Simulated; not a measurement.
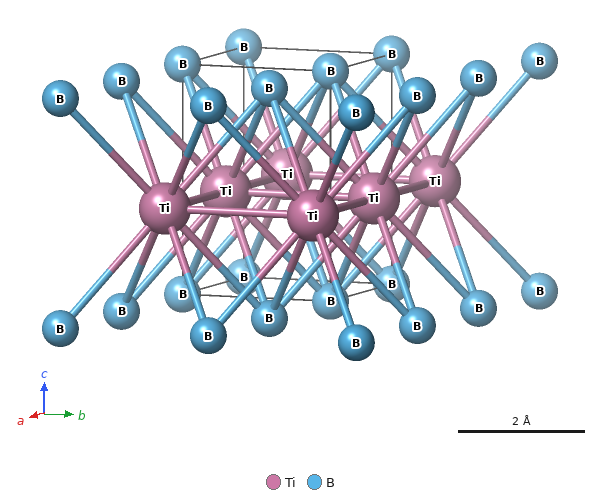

*The input geometry (ball-and-stick view of the cell of the calculation, repeated 3 × 2 × 1, seen slightly off an axis).*

Geometry relaxation, with input and output: TiB (part 1 of 2)

The run: geometry relaxation of TiB (P4/mmm, 2 atoms in the cell). Method and program: DFT r2SCAN, scalar-relativistic, plane waves, PAW, no spin polarisation.

The structure was made by swapping elements on the sites of another compound; it need not be a known phase. It belongs to a series of runs on one base structure; here: Al -> B on all its sites, cell and atoms relaxed.

Input file:
```yaml
crystal:
  lattice:
    - [2.5556268138, 0.0, 0.0]
    - [0.0, 2.5556268138, 0.0]
    - [0.0, 0.0, 3.6979240537]
  atoms:
    - { symbol: Ti, position: [0.5, 0.5, 0.5] }
    - { symbol: B, position: [0.0, 0.0, 0.0] }
basis:
  ecutwfc: 500
kpoints:
  mp_grid: { grid: [8, 8, 6] }
hamiltonian:
  xc: r2scan
scf:
  occupations: { method: gaussian, width: 0.1 }
output:
  forces: true
  stress: true
  eigenvalues: true
relax:
  adjacent_minimum: "off"
  f_tol: 0.05
  max_steps: 60
  cell: { stress_tol: 0.5 }
```

Launched with:
```bash
dft run input.yaml --threads 1 --pin off --max-ram 2560MiB --backend cpu --events-out ev --progress --plain --runs-dir out
```

What the program printed:
```
Engine: dft, x86_64-unknown-linux-gnu
Pseudopotentials: kind: paw
Pseudopotential: Ti, paw, valence charge 12, recommended cutoff 500 eV (meta_gga), Ti.paw
Pseudopotential: B, paw, valence charge 3, recommended cutoff 500 eV (meta_gga), B.paw
Functional definition: r2SCAN
  parameter k0 = 0.174
  parameter k1 = 0.065
  parameter a1 = 4.9479
  exchange = r2scan_x(k0 = k0, k1 = k1, a1 = a1)
  correlation = r2scan_c
Crystal: 2 atoms, lattice volume = 24.152 Å³
Basis set: ecut = 500 eV, 617 PW (Γ), exchange–correlation on 80×80×108 points (64 copies of the dense FFT grid, shifted against one another)
Bands: 12, of which v1, the nominal top of the filled ones, is band 8 counted from 1 (7 counted from 0)
Symmetry: 16 space group operations
Space group: P4/mmm (ITA 123), of the structure as read, at distance tolerance 2.9e-5 Å
k-points: 60 of 384
Non-local potential: Ti, projectors of the file, l = 0: 3, l = 1: 2, l = 2: 3, l = 3: 1
Non-local potential: B, projectors of the file, l = 0: 2, l = 1: 2, l = 2: 1
PAW form: soft (Blöchl's): semilocal exchange-correlation on the pseudo side does not see the compensation charge
PAW frozen core: Ti, regenerated for the run's functional (the file was generated under x = pbe(κ = 0.804, μ = 0.2195149727645171), c = pbe(β = 0.06672455060314922))
PAW frozen core: B, regenerated for the run's functional (the file was generated under x = pbe(κ = 0.804, μ = 0.2195149727645171), c = pbe(β = 0.06672455060314922))
PAW one-centre angular grid: Ti, 590 points (default); XC on 160 Gauss nodes
PAW one-centre angular grid: B, 302 points (default); XC on 160 Gauss nodes
Initial density: superposition of atomic densities (neutral atoms: chi_scale 0, normalization atom), corrected by the library's trained network
Initial wavefunctions: pseudopotential atomic-orbital guess
Functional: x = r2scan, c = r2scan; τ floored in thin density (d = 2e-4 eV/Å³)
SCF iter   1: F=—  HF=-2660.793832 eV  |F-HF|=—  |Δ(HF+E_count)|=         —  Δρ=1.19e-2  dr2=2.05e-2  dr2_τ=5.86e-2  ethr=1.77e-3  ⟨swp⟩=4.3  Hψ=3734  notcnv=0
preconditioner: auto → none  [metal: Δε(μ)=0.028 eV  Ē_g=6.795 eV  σ=0.100 eV  W_gap=0.16  n_scr=6 (ndim 8)  ℏωp=20.0 eV  f_vac=0.000  D(μ)=2.04/eV (n_scr^D=28)  sad-step TF]
SCF iter   2: F=—  HF=-2660.846924 eV  |F-HF|=—  |Δ(HF+E_count)|=   5.31e-2  Δρ=5.84e-3  dr2=3.17e-3  dr2_τ=3.72e-4  ethr=1.37e-4  ⟨swp⟩=2.5  Hψ=1770  notcnv=0  defer=19
SCF iter   3: F=—  HF=-2660.848632 eV  |F-HF|=—  |Δ(HF+E_count)|=   1.71e-3  Δρ=2.69e-3  dr2=1.50e-3  dr2_τ=6.64e-5  ethr=2.11e-5  ⟨swp⟩=2.1  Hψ=860  notcnv=0  defer=19
SCF iter   4: F=—  HF=-2660.849008 eV  |F-HF|=—  |Δ(HF+E_count)|=   3.76e-4  Δρ=1.52e-3  dr2=7.82e-4  dr2_τ=3.79e-5  ethr=9.98e-6  ⟨swp⟩=2.2  Hψ=959  notcnv=0  defer=19
SCF iter   5: F=—  HF=-2660.848944 eV  |F-HF|=—  |Δ(HF+E_count)|=   6.39e-5  Δρ=5.05e-4  dr2=6.93e-5  dr2_τ=9.71e-7  ethr=5.21e-6  ⟨swp⟩=1.4  Hψ=731  notcnv=0  defer=19
SCF iter   6: F=—  HF=-2660.848947 eV  |F-HF|=—  |Δ(HF+E_count)|=   3.65e-6  Δρ=7.23e-5  dr2=1.36e-6  dr2_τ=1.39e-8  ethr=4.62e-7  ⟨swp⟩=2.0  Hψ=846  notcnv=0  defer=19
SCF iter   7: F=-2660.848948 eV  HF=-2660.848948 eV  |F-HF|=4.83e-9  |Δ(HF+E_count)|=   2.34e-7  Δρ=8.19e-6  dr2=2.00e-8  dr2_τ=2.02e-10  ethr=6.67e-10  ⟨swp⟩=3.9  Hψ=2745  notcnv=0
SCF 1 converged in 7 iterations: F = -2660.848948 eV  dr2 = 2.00e-8
  greatest PAW one-centre occupation: 1.002 electrons in one spin orbital (limit 2), on the Ti atom at site 0 (counted from 0), in its partial waves of l = 1
relax step   1: F+E_penalty+E_count = -2660.84894765 eV  Δ(F+E_penalty+E_count) = +0.000e0 eV  max|allowed force component| = 7.889e-30 eV/Å  Δτ_max = 0.0000 Å  P = -19.559 GPa  Ω = 24.152 Å³  (7 SCF iters, dr2 threshold 1.00e-7 eV, accepted)
Crystal: 2 atoms, lattice volume = 22.624 Å³
Basis set: ecut = 500 eV, 585 PW (Γ), exchange–correlation on 80×80×108 points (64 copies of the dense FFT grid, shifted against one another)
Initial density: handed on by an earlier stage of this run
Initial wavefunctions: those handed on with the density
iter 1 solved again at ethr=1.07e-4 eV; its pass at ethr=3.10e-3 eV (dr2=1.61e-2 eV) is discarded
SCF iter   1: F=—  HF=-2661.029540 eV  |F-HF|=—  |Δ(HF+E_count)|=         —  Δρ=7.03e-3  dr2=1.62e-2  dr2_τ=4.13e-2  ethr=1.07e-4  ⟨swp⟩=1.0  Hψ=4940  notcnv=0
preconditioner: auto → none  [metal: Δε(μ)=0.038 eV  Ē_g=7.150 eV  σ=0.100 eV  W_gap=0.21  n_scr=6 (ndim 8)  ℏωp=20.7 eV  f_vac=0.000  D(μ)=1.66/eV (n_scr^D=20)]
SCF iter   2: F=—  HF=-2661.116056 eV  |F-HF|=—  |Δ(HF+E_count)|=   8.65e-2  Δρ=7.11e-3  dr2=1.70e-2  dr2_τ=9.97e-4  ethr=1.07e-4  ⟨swp⟩=2.0  Hψ=1441  notcnv=0
SCF iter   3: F=—  HF=-2661.112883 eV  |F-HF|=—  |Δ(HF+E_count)|=   3.17e-3  Δρ=1.71e-3  dr2=6.31e-4  dr2_τ=2.56e-5  ethr=1.07e-4  ⟨swp⟩=2.3  Hψ=1198  notcnv=0
SCF iter   4: F=—  HF=-2661.113197 eV  |F-HF|=—  |Δ(HF+E_count)|=   3.14e-4  Δρ=1.40e-3  dr2=9.16e-4  dr2_τ=2.63e-5  ethr=4.21e-6  ⟨swp⟩=2.2  Hψ=1147  notcnv=0
SCF iter   5: F=—  HF=-2661.113064 eV  |F-HF|=—  |Δ(HF+E_count)|=   1.33e-4  Δρ=5.28e-4  dr2=1.21e-4  dr2_τ=1.65e-6  ethr=4.21e-6  ⟨swp⟩=1.6  Hψ=796  notcnv=0
SCF iter   6: F=—  HF=-2661.113047 eV  |F-HF|=—  |Δ(HF+E_count)|=   1.70e-5  Δρ=1.57e-4  dr2=1.04e-5  dr2_τ=1.74e-7  ethr=8.08e-7  ⟨swp⟩=1.3  Hψ=738  notcnv=0
SCF iter   7: F=—  HF=-2661.113046 eV  |F-HF|=—  |Δ(HF+E_count)|=   8.67e-7  Δρ=4.40e-5  dr2=7.30e-7  dr2_τ=1.50e-8  ethr=6.93e-8  ⟨swp⟩=1.5  Hψ=763  notcnv=0
SCF iter   8: F=-2661.113046 eV  HF=-2661.113046 eV  |F-HF|=2.20e-8  |Δ(HF+E_count)|=   1.76e-8  Δρ=1.16e-5  dr2=4.84e-8  dr2_τ=1.04e-9  ethr=1.33e-9  ⟨swp⟩=4.5  Hψ=2416  notcnv=0
the search or the solves at the SCF's close seem to have found levels that the self-consistency loop had missed (the run counts 1). By its estimate they hold under 1e-12 electrons; where the run keeps them, the occupations were computed again with them
SCF 2 converged in 8 iterations: F = -2661.113046 eV  dr2 = 4.84e-8
relax step   2: F+E_penalty+E_count = -2661.11304646 eV  Δ(F+E_penalty+E_count) = -2.641e-1 eV  max|allowed force component| = 2.071e-29 eV/Å  Δτ_max = 0.0000 Å  P = -11.725 GPa  Ω = 22.624 Å³  energy of the carried Pulay correction = +7.418e-4 eV  (8 SCF iters, dr2 threshold 2.00e-7 eV, accepted)
Crystal: 2 atoms, lattice volume = 21.384 Å³
Basis set: ecut = 500 eV, 545 PW (Γ), exchange–correlation on 80×80×108 points (64 copies of the dense FFT grid, shifted against one another)
iter 1 solved again at ethr=7.41e-5 eV; its pass at ethr=3.10e-3 eV (dr2=1.11e-2 eV) is discarded
SCF iter   1: F=—  HF=-2661.171915 eV  |F-HF|=—  |Δ(HF+E_count)|=         —  Δρ=5.91e-3  dr2=1.12e-2  dr2_τ=3.85e-2  ethr=7.41e-5  ⟨swp⟩=1.0  Hψ=4936  notcnv=0
preconditioner: auto → none  [metal: Δε(μ)=0.061 eV  Ē_g=7.467 eV  σ=0.100 eV  W_gap=0.33  n_scr=6 (ndim 8)  ℏωp=21.2 eV  f_vac=0.000  D(μ)=1.86/eV (n_scr^D=20)]
SCF iter   2: F=—  HF=-2661.245981 eV  |F-HF|=—  |Δ(HF+E_count)|=   7.41e-2  Δρ=5.89e-3  dr2=9.63e-3  dr2_τ=6.67e-4  ethr=7.41e-5  ⟨swp⟩=2.0  Hψ=1440  notcnv=0
SCF iter   3: F=—  HF=-2661.244069 eV  |F-HF|=—  |Δ(HF+E_count)|=   1.91e-3  Δρ=1.40e-3  dr2=2.96e-4  dr2_τ=2.14e-5  ethr=6.42e-5  ⟨swp⟩=2.2  Hψ=1133  notcnv=0
SCF iter   4: F=—  HF=-2661.244285 eV  |F-HF|=—  |Δ(HF+E_count)|=   2.16e-4  Δρ=8.75e-4  dr2=2.69e-4  dr2_τ=1.36e-5  ethr=1.97e-6  ⟨swp⟩=2.1  Hψ=1203  notcnv=0
SCF iter   5: F=—  HF=-2661.244255 eV  |F-HF|=—  |Δ(HF+E_count)|=   2.99e-5  Δρ=3.26e-4  dr2=3.43e-5  dr2_τ=2.71e-7  ethr=1.79e-6  ⟨swp⟩=1.4  Hψ=743  notcnv=0
SCF iter   6: F=—  HF=-2661.244251 eV  |F-HF|=—  |Δ(HF+E_count)|=   4.18e-6  Δρ=6.38e-5  dr2=1.21e-6  dr2_τ=2.09e-8  ethr=2.29e-7  ⟨swp⟩=1.8  Hψ=807  notcnv=0
SCF iter   7: F=-2661.244251 eV  HF=-2661.244251 eV  |F-HF|=8.56e-9  |Δ(HF+E_count)|=   2.93e-8  Δρ=1.47e-5  dr2=4.99e-8  dr2_τ=1.54e-9  ethr=1.33e-9  ⟨swp⟩=5.0  Hψ=3060  notcnv=0
SCF 3 converged in 7 iterations: F = -2661.244251 eV  dr2 = 4.99e-8
relax step   3: F+E_penalty+E_count = -2661.24425068 eV  Δ(F+E_penalty+E_count) = -1.312e-1 eV  max|allowed force component| = 4.807e-30 eV/Å  Δτ_max = 0.0000 Å  P = -2.218 GPa  Ω = 21.384 Å³  energy of the carried Pulay correction = +1.389e-3 eV  (7 SCF iters, dr2 threshold 2.00e-7 eV, accepted)
Crystal: 2 atoms, lattice volume = 21.101 Å³
Basis set: ecut = 500 eV, 543 PW (Γ), exchange–correlation on 80×80×108 points (64 copies of the dense FFT grid, shifted against one another)
iter 1 solved again at ethr=4.33e-5 eV; its pass at ethr=3.10e-3 eV (dr2=6.49e-3 eV) is discarded
SCF iter   1: F=—  HF=-2661.248295 eV  |F-HF|=—  |Δ(HF+E_count)|=         —  Δρ=4.41e-3  dr2=6.56e-3  dr2_τ=1.10e-2  ethr=4.33e-5  ⟨swp⟩=1.0  Hψ=4888  notcnv=0
preconditioner: auto → none  [metal: Δε(μ)=0.032 eV  Ē_g=7.501 eV  σ=0.100 eV  W_gap=0.18  n_scr=6 (ndim 8)  ℏωp=21.4 eV  f_vac=0.000  D(μ)=2.28/eV (n_scr^D=28)]
SCF iter   2: F=—  HF=-2661.263369 eV  |F-HF|=—  |Δ(HF+E_count)|=   1.51e-2  Δρ=5.40e-3  dr2=8.92e-3  dr2_τ=4.80e-4  ethr=4.33e-5  ⟨swp⟩=2.0  Hψ=1315  notcnv=0
SCF iter   3: F=—  HF=-2661.261649 eV  |F-HF|=—  |Δ(HF+E_count)|=   1.72e-3  Δρ=1.12e-3  dr2=1.55e-4  dr2_τ=1.13e-5  ethr=4.33e-5  ⟨swp⟩=2.2  Hψ=855  notcnv=0
SCF iter   4: F=—  HF=-2661.261685 eV  |F-HF|=—  |Δ(HF+E_count)|=   3.56e-5  Δρ=4.75e-4  dr2=1.81e-5  dr2_τ=1.25e-6  ethr=1.03e-6  ⟨swp⟩=2.7  Hψ=1093  notcnv=0
SCF iter   5: F=—  HF=-2661.261706 eV  |F-HF|=—  |Δ(HF+E_count)|=   2.12e-5  Δρ=1.05e-4  dr2=2.09e-6  dr2_τ=1.43e-7  ethr=1.20e-7  ⟨swp⟩=2.1  Hψ=963  notcnv=0
SCF iter   6: F=-2661.261706 eV  HF=-2661.261706 eV  |F-HF|=4.17e-9  |Δ(HF+E_count)|=   4.06e-7  Δρ=1.59e-5  dr2=5.60e-8  dr2_τ=2.20e-9  ethr=1.33e-9  ⟨swp⟩=3.0  Hψ=2661  notcnv=0
SCF 4 converged in 6 iterations: F = -2661.261706 eV  dr2 = 5.60e-8
relax step   4: F+E_penalty+E_count = -2661.26170635 eV  Δ(F+E_penalty+E_count) = -1.746e-2 eV  max|allowed force component| = 1.883e-29 eV/Å  Δτ_max = 0.0000 Å  P = +0.815 GPa  Ω = 21.101 Å³  energy of the carried Pulay correction = +1.567e-3 eV  (6 SCF iters, dr2 threshold 2.00e-7 eV, accepted)
Crystal: 2 atoms, lattice volume = 21.193 Å³
iter 1 solved again at ethr=1.71e-7 eV; its pass at ethr=3.10e-3 eV (dr2=2.57e-5 eV) is discarded
SCF iter   1: F=—  HF=-2661.261608 eV  |F-HF|=—  |Δ(HF+E_count)|=         —  Δρ=3.25e-4  dr2=2.85e-5  dr2_τ=1.76e-4  ethr=1.71e-7  ⟨swp⟩=2.0  Hψ=4636  notcnv=0
preconditioner: auto → none  [metal: Δε(μ)=0.016 eV  Ē_g=7.471 eV  σ=0.100 eV  W_gap=0.09  n_scr=6 (ndim 8)  ℏωp=21.3 eV  f_vac=0.000  D(μ)=2.24/eV (n_scr^D=28)]
SCF iter   2: F=—  HF=-2661.261910 eV  |F-HF|=—  |Δ(HF+E_count)|=   3.03e-4  Δρ=3.26e-4  dr2=2.62e-5  dr2_τ=1.74e-6  ethr=1.71e-7  ⟨swp⟩=2.0  Hψ=1180  notcnv=0
SCF iter   3: F=—  HF=-2661.261906 eV  |F-HF|=—  |Δ(HF+E_count)|=   4.40e-6  Δρ=1.06e-4  dr2=2.52e-6  dr2_τ=1.08e-7  ethr=1.71e-7  ⟨swp⟩=2.4  Hψ=918  notcnv=0
SCF iter   4: F=—  HF=-2661.261907 eV  |F-HF|=—  |Δ(HF+E_count)|=   9.27e-7  Δρ=6.76e-5  dr2=1.80e-6  dr2_τ=7.07e-8  ethr=1.68e-8  ⟨swp⟩=3.0  Hψ=1189  notcnv=0
SCF iter   5: F=—  HF=-2661.261907 eV  |F-HF|=—  |Δ(HF+E_count)|=   1.61e-7  Δρ=4.81e-5  dr2=8.97e-7  dr2_τ=4.10e-9  ethr=1.20e-8  ⟨swp⟩=1.0  Hψ=720  notcnv=0
SCF iter   6: F=-2661.261906 eV  HF=-2661.261906 eV  |F-HF|=1.10e-7  |Δ(HF+E_count)|=   1.13e-7  Δρ=2.15e-5  dr2=1.76e-7  dr2_τ=1.14e-9  ethr=1.33e-9  ⟨swp⟩=2.9  Hψ=2234  notcnv=0
SCF 5 converged in 6 iterations: F = -2661.261906 eV  dr2 = 1.76e-7
```

The r2SCAN cell relaxation behind this (2 atoms in its input) took 8.2 s of wall time on one thread of Intel Xeon 6975P-C (Granite Rapids), with a peak memory of 0.39 GiB. The host was shared with other jobs. The program was a development build.
